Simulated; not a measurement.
# CdPd: a two-dimensional strain map

Aim: for CdPd, strain the cell in the xy plane and along z independently.

Program: an electronic-structure code. Level of theory: DFT r2SCAN, scalar-relativistic, plane waves, PAW. These are calculated values, not measurements.

## Step 1: Starting point

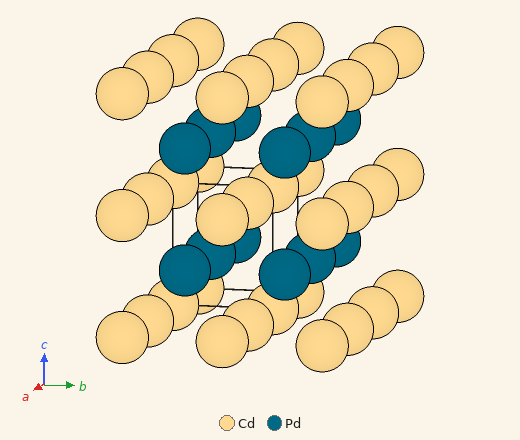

Start, viewed slightly off an axis; cadmium orange, palladium blue. 3×2×2 cells are drawn. Atoms on the faces are drawn again on the opposite ones.

As a file:

```cif
data_structure
_symmetry_space_group_name_H-M 'P 1'
_symmetry_Int_Tables_number 1
_cell_length_a 3.0276
_cell_length_b 3.0276
_cell_length_c 3.6310
_cell_angle_alpha 90.000
_cell_angle_beta 90.000
_cell_angle_gamma 90.000
_cell_volume 33.28
loop_
_atom_site_label
_atom_site_type_symbol
_atom_site_fract_x
_atom_site_fract_y
_atom_site_fract_z
_atom_site_occupancy
Cd1 Cd 0.00000 0.00000 0.00000 1
Pd1 Pd 0.50000 0.50000 0.50000 1
```

No relaxation comes first: the listed cell is the starting point.

## Step 2: The reference cell

Reference values: F = -15254.8523 eV; pressure 2.10 GPa; largest force 0.000 eV/Å; gap on the mesh none (metal). It was computed beforehand with the settings of the runs below.

## Step 3: The scan: a two-dimensional strain map

The cell is strained by p along both x and y and by q along z, with fractional coordinates fixed.

## Step 4: Point p = -0.080, q = -0.080

input.yaml reads:

```yaml
crystal:
  lattice:
    - [2.785392, 0.0, 0.0]
    - [0.0, 2.785392, 0.0]
    - [0.0, 0.0, 3.34052]
  atoms:
    - { symbol: Cd, position: [0.0, 0.0, 0.0] }
    - { symbol: Pd, position: [0.5, 0.5, 0.5] }
basis:
  ecutwfc: 500
kpoints:
  mp_grid: { grid: [16, 16, 14] }
hamiltonian:
  xc: r2scan
scf:
  occupations: { method: gaussian, width: 0.15 }
output:
  forces: true
  stress: true
  eigenvalues: true
```

The run is started by

```console
> dft run input.yaml --threads 1 --pin off --max-ram 2560MiB --backend cpu --events-out ev --progress --plain --runs-dir out
```

The log of the run (excerpt; [...] marks lines left out):

```text
Warning: RAYON_NUM_THREADS=1 ignored (pool sized by the plan → 1); use --threads N
[...]
Pseudopotentials: kind: paw
Pseudopotential: Cd, paw, valence charge 20, recommended cutoff 500 eV (meta_gga), Cd.paw
Pseudopotential: Pd, paw, valence charge 18, recommended cutoff 500 eV (meta_gga), Pd.paw
Functional definition: r2SCAN
[...]
Crystal: 2 atoms, lattice volume = 25.917 Å³
Basis set: ecut = 500 eV, 645 PW (Γ), exchange–correlation on 96×96×100 points (64 copies of the dense FFT grid, shifted against one another)
Bands: 23, of which v1, the nominal top of the filled ones, is band 19 counted from 1 (18 counted from 0)
Symmetry: 16 space group operations
Space group: P4/mmm (ITA 123), of the structure as read, at distance tolerance 3.0e-5 Å
k-points: 360 of 3584
[...]
SCF iter   1: F=—  HF=-15253.551693 eV  |F-HF|=—  |Δ(HF+E_count)|=         —  Δρ=1.35e-2  dr2=2.84e-2  dr2_τ=2.31e-2  ethr=1.77e-3  ⟨swp⟩=5.0  Hψ=32708  notcnv=0
[...]
SCF iter   7: F=-15253.566739 eV  HF=-15253.566739 eV  |F-HF|=1.28e-8  |Δ(HF+E_count)|=   1.49e-7  Δρ=1.22e-5  dr2=2.61e-8  dr2_τ=2.60e-9  ethr=2.63e-10  ⟨swp⟩=5.3  Hψ=33251  notcnv=0
[...]
SCF converged after 7 iterations
Free energy (F): -15253.566739 eV
[...]
E sigma→0 (E₀):  -15253.565018 eV
Entropy (-TS):   -0.003441 eV (-1.720 meV/atom)
Fermi energy:    25.307943 eV
[...]
--- Forces (eV/Å), atoms counted from 1 ---
  atom   1  Cd     0.00000000     0.00000000     0.00000000
  atom   2  Pd     0.00000000    -0.00000000     0.00000000
[...]
--- Stress (GPa, compression-positive) ---
       68.772641       0.000000       0.000000
        0.000000      68.772641       0.000000
        0.000000       0.000000      69.850922
  P = ⅓ Tr σ = 69.1321 GPa (691.321 kbar)
--- Band table (eV; the first three rows and the last of 360) ---
  k-point 0: bands = ["-81.0767", "-62.3036", "-41.2099", "-41.2099", "-41.2039", "-27.3048", "-27.1429", "-27.1429", "13.6580", "13.7061", "14.2327", "15.4524", "15.4524", "15.9538", "20.1088", "20.8611", "22.8726", "22.8726", "23.1587", "28.7548", "34.8189", "34.8189", "37.6051"]
[...]
```

Wall time 22 s (1 thread of Arm Neoverse V2, shared host); peak memory 0.53 GiB.

## Step 5: p = -0.080, q = 0.000

Changes to input.yaml since step 4:

```diff
@@ -4,3 +4,3 @@
     - [0.0, 2.785392, 0.0]
-    - [0.0, 0.0, 3.34052]
+    - [0.0, 0.0, 3.631]
   atoms:
```

The run is started by

```console
> dft run input.yaml --threads 1 --pin off --max-ram 2560MiB --backend cpu --events-out ev --progress --plain --runs-dir out
```

The log of the run (excerpt; [...] marks lines left out):

```text
Warning: RAYON_NUM_THREADS=1 ignored (pool sized by the plan → 1); use --threads N
[...]
[... 4 set-up lines as earlier in the session ...]
[...]
Crystal: 2 atoms, lattice volume = 28.171 Å³
Basis set: ecut = 500 eV, 717 PW (Γ), exchange–correlation on 96×96×108 points (64 copies of the dense FFT grid, shifted against one another)
Bands: 23, of which v1, the nominal top of the filled ones, is band 19 counted from 1 (18 counted from 0)
[... 2 set-up lines as earlier in the session ...]
k-points: 360 of 3584
[...]
SCF iter   1: F=—  HF=-15254.277528 eV  |F-HF|=—  |Δ(HF+E_count)|=         —  Δρ=1.37e-2  dr2=3.70e-2  dr2_τ=1.84e-2  ethr=1.77e-3  ⟨swp⟩=5.0  Hψ=32471  notcnv=0
[...]
SCF iter   7: F=-15254.287668 eV  HF=-15254.287668 eV  |F-HF|=2.66e-8  |Δ(HF+E_count)|=   1.02e-6  Δρ=1.10e-5  dr2=2.69e-8  dr2_τ=1.46e-9  ethr=2.63e-10  ⟨swp⟩=5.9  Hψ=33811  notcnv=0
[...]
SCF converged after 7 iterations
Free energy (F): -15254.287668 eV
[...]
E sigma→0 (E₀):  -15254.285961 eV
Entropy (-TS):   -0.003415 eV (-1.708 meV/atom)
Fermi energy:    22.715482 eV
[...]
--- Forces (eV/Å), atoms counted from 1 ---
  atom   1  Cd    -0.00000000     0.00000000     0.00000000
  atom   2  Pd     0.00000000    -0.00000000     0.00000000
[...]
--- Stress (GPa, compression-positive) ---
       39.520140       0.000000       0.000000
        0.000000      39.520140       0.000000
        0.000000       0.000000      34.694466
  P = ⅓ Tr σ = 37.9116 GPa (379.116 kbar)
--- Band table (eV; the first three rows and the last of 360) ---
[... band rows left out ...]
[...]
```

Run time: 22 s. Hardware: 1 thread of Arm Neoverse V2, shared host; peak memory 0.55 GiB.

## Step 6: p = -0.080, q = 0.080

Changes to input.yaml since step 5:

```diff
@@ -4,3 +4,3 @@
     - [0.0, 2.785392, 0.0]
-    - [0.0, 0.0, 3.631]
+    - [0.0, 0.0, 3.92148]
   atoms:
```

The run is started by

```console
> dft run input.yaml --threads 1 --pin off --max-ram 2560MiB --backend cpu --events-out ev --progress --plain --runs-dir out
```

The log of the run (excerpt; [...] marks lines left out):

```text
Warning: RAYON_NUM_THREADS=1 ignored (pool sized by the plan → 1); use --threads N
[...]
[... 4 set-up lines as earlier in the session ...]
[...]
Crystal: 2 atoms, lattice volume = 30.424 Å³
Basis set: ecut = 500 eV, 775 PW (Γ), exchange–correlation on 96×96×120 points (64 copies of the dense FFT grid, shifted against one another)
Bands: 23, of which v1, the nominal top of the filled ones, is band 19 counted from 1 (18 counted from 0)
[... 1 set-up line as earlier in the session ...]
Space group: P4/mmm (ITA 123), of the structure as read, at distance tolerance 3.1e-5 Å
k-points: 360 of 3584
[...]
SCF iter   1: F=—  HF=-15254.586796 eV  |F-HF|=—  |Δ(HF+E_count)|=         —  Δρ=1.43e-2  dr2=5.05e-2  dr2_τ=1.63e-2  ethr=1.77e-3  ⟨swp⟩=5.0  Hψ=32418  notcnv=0
[...]
SCF iter   7: F=-15254.593546 eV  HF=-15254.593546 eV  |F-HF|=4.40e-8  |Δ(HF+E_count)|=   1.46e-6  Δρ=1.46e-5  dr2=4.80e-8  dr2_τ=4.47e-9  ethr=2.63e-10  ⟨swp⟩=3.7  Hψ=36143  notcnv=0
[...]
SCF converged after 7 iterations
Free energy (F): -15254.593546 eV
[...]
E sigma→0 (E₀):  -15254.591271 eV
Entropy (-TS):   -0.004550 eV (-2.275 meV/atom)
Fermi energy:    20.536043 eV
[...]
--- Forces (eV/Å), atoms counted from 1 ---
  atom   1  Cd     0.00000000     0.00000000     0.00000000
  atom   2  Pd     0.00000000     0.00000000     0.00000000
[...]
--- Stress (GPa, compression-positive) ---
       21.903486       0.000000       0.000000
        0.000000      21.903486       0.000000
        0.000000       0.000000      10.389548
  P = ⅓ Tr σ = 18.0655 GPa (180.655 kbar)
--- Band table (eV; the first three rows and the last of 360) ---
[... band rows left out ...]
[...]
```

Wall time 25 s (1 thread of Arm Neoverse V2, shared host); peak memory 0.57 GiB.

## Step 7: At p = 0.000, q = -0.080

Changes to input.yaml since step 6:

```diff
@@ -2,5 +2,5 @@
   lattice:
-    - [2.785392, 0.0, 0.0]
-    - [0.0, 2.785392, 0.0]
-    - [0.0, 0.0, 3.92148]
+    - [3.0276, 0.0, 0.0]
+    - [0.0, 3.0276, 0.0]
+    - [0.0, 0.0, 3.34052]
   atoms:
```

The run is started by

```console
> dft run input.yaml --threads 1 --pin off --max-ram 2560MiB --backend cpu --events-out ev --progress --plain --runs-dir out
```

The log of the run (excerpt; [...] marks lines left out):

```text
[...]
SCF converged after 7 iterations
Free energy (F): -15254.693767 eV
[...]
E sigma→0 (E₀):  -15254.690200 eV
Entropy (-TS):   -0.007134 eV (-3.567 meV/atom)
Fermi energy:    20.495965 eV
[...]
--- Forces (eV/Å), atoms counted from 1 ---
  atom   1  Cd    -0.00000000    -0.00000000     0.00000000
  atom   2  Pd    -0.00000000    -0.00000000     0.00000000
[...]
--- Stress (GPa, compression-positive) ---
       16.184108       0.000000       0.000000
        0.000000      16.184108       0.000000
        0.000000       0.000000      17.805155
  P = ⅓ Tr σ = 16.7245 GPa (167.245 kbar)
--- Band table (eV; the first three rows and the last of 360) ---
  k-point 0: bands = ["-85.2617", "-66.4670", "-45.4003", "-45.4003", "-45.3872", "-31.4017", "-31.3613", "-31.3613", "10.2126", "10.3245", "10.9235", "11.3886", "11.3886", "11.5826", "16.4935", "16.8129", "18.3943", "18.3943", "18.5379", "25.3766", "28.4578", "28.4578", "32.7058"]
[...]
```

Run time: 24 s. Hardware: 1 thread of Arm Neoverse V2, shared host; peak memory 0.56 GiB.

## Step 8: p = 0.000, q = 0.080

Changes to input.yaml since step 7:

```diff
@@ -4,3 +4,3 @@
     - [0.0, 3.0276, 0.0]
-    - [0.0, 0.0, 3.34052]
+    - [0.0, 0.0, 3.92148]
   atoms:
```

The run is started by

```console
> dft run input.yaml --threads 1 --pin off --max-ram 2560MiB --backend cpu --events-out ev --progress --plain --runs-dir out
```

The log of the run (excerpt; [...] marks lines left out):

```text
[...]
SCF converged after 7 iterations
Free energy (F): -15254.792553 eV
[...]
E sigma→0 (E₀):  -15254.789928 eV
Entropy (-TS):   -0.005249 eV (-2.624 meV/atom)
Fermi energy:    16.629907 eV
[...]
--- Forces (eV/Å), atoms counted from 1 ---
  atom   1  Cd    -0.00000000     0.00000000     0.00000000
  atom   2  Pd     0.00000000    -0.00000000    -0.00000000
[...]
--- Stress (GPa, compression-positive) ---
       -5.536280      -0.000000      -0.000000
       -0.000000      -5.536280      -0.000000
       -0.000000      -0.000000      -8.888138
  P = ⅓ Tr σ = -6.6536 GPa (-66.536 kbar)
--- Band table (eV; the first three rows and the last of 360) ---
  k-point 0: bands = ["-88.8632", "-69.7680", "-49.0055", "-49.0055", "-48.9668", "-34.7352", "-34.6225", "-34.6225", "6.8792", "7.1500", "7.9182", "7.9182", "8.1415", "8.3829", "13.1623", "13.4681", "14.9312", "14.9312", "15.3103", "18.8463", "24.2563", "25.7482", "25.7482"]
[...]
```

It took 27 s on 1 thread of Arm Neoverse V2, shared host; peak memory 0.6 GiB.

## Step 9: Point p = 0.080, q = -0.080

Changes to input.yaml since step 8:

```diff
@@ -2,5 +2,5 @@
   lattice:
-    - [3.0276, 0.0, 0.0]
-    - [0.0, 3.0276, 0.0]
-    - [0.0, 0.0, 3.92148]
+    - [3.269808, 0.0, 0.0]
+    - [0.0, 3.269808, 0.0]
+    - [0.0, 0.0, 3.34052]
   atoms:
```

The run is started by

```console
> dft run input.yaml --threads 1 --pin off --max-ram 2560MiB --backend cpu --events-out ev --progress --plain --runs-dir out
```

The log of the run (excerpt; [...] marks lines left out):

```text
Warning: RAYON_NUM_THREADS=1 ignored (pool sized by the plan → 1); use --threads N
[...]
[... 4 set-up lines as earlier in the session ...]
[...]
Crystal: 2 atoms, lattice volume = 35.716 Å³
Basis set: ecut = 500 eV, 921 PW (Γ), exchange–correlation on 96×96×100 points (64 copies of the dense FFT grid, shifted against one another)
Bands: 23, of which v1, the nominal top of the filled ones, is band 19 counted from 1 (18 counted from 0)
[... 1 set-up line as earlier in the session ...]
Space group: P4/mmm (ITA 123), of the structure as read, at distance tolerance 3.3e-5 Å
k-points: 360 of 3584
[...]
SCF iter   1: F=—  HF=-15254.803514 eV  |F-HF|=—  |Δ(HF+E_count)|=         —  Δρ=1.36e-2  dr2=6.32e-2  dr2_τ=1.44e-2  ethr=1.77e-3  ⟨swp⟩=5.0  Hψ=32833  notcnv=0
[...]
SCF iter   7: F=-15254.806980 eV  HF=-15254.806980 eV  |F-HF|=4.90e-8  |Δ(HF+E_count)|=   7.39e-7  Δρ=1.84e-5  dr2=6.22e-8  dr2_τ=3.75e-9  ethr=2.63e-10  ⟨swp⟩=5.5  Hψ=33454  notcnv=0
[...]
SCF converged after 7 iterations
Free energy (F): -15254.806980 eV
[...]
E sigma→0 (E₀):  -15254.803127 eV
Entropy (-TS):   -0.007706 eV (-3.853 meV/atom)
Fermi energy:    16.794859 eV
[...]
--- Forces (eV/Å), atoms counted from 1 ---
  atom   1  Cd    -0.00000000    -0.00000000     0.00000000
  atom   2  Pd     0.00000000     0.00000000     0.00000000
[...]
--- Stress (GPa, compression-positive) ---
       -5.720389       0.000000       0.000000
        0.000000      -5.720389       0.000000
        0.000000       0.000000      -5.689657
  P = ⅓ Tr σ = -5.7101 GPa (-57.101 kbar)
--- Band table (eV; the first three rows and the last of 360) ---
  k-point 0: bands = ["-88.6381", "-69.6645", "-48.7746", "-48.7746", "-48.7712", "-34.5808", "-34.5760", "-34.5760", "7.3255", "7.3566", "8.0963", "8.0963", "8.1257", "8.4815", "13.6119", "13.6650", "15.0029", "15.0029", "15.0346", "22.8252", "23.4503", "23.4503", "28.6929"]
[...]
```

Wall time 25 s (1 thread of Arm Neoverse V2, shared host); peak memory 0.59 GiB.

[end of part 1 of 2]
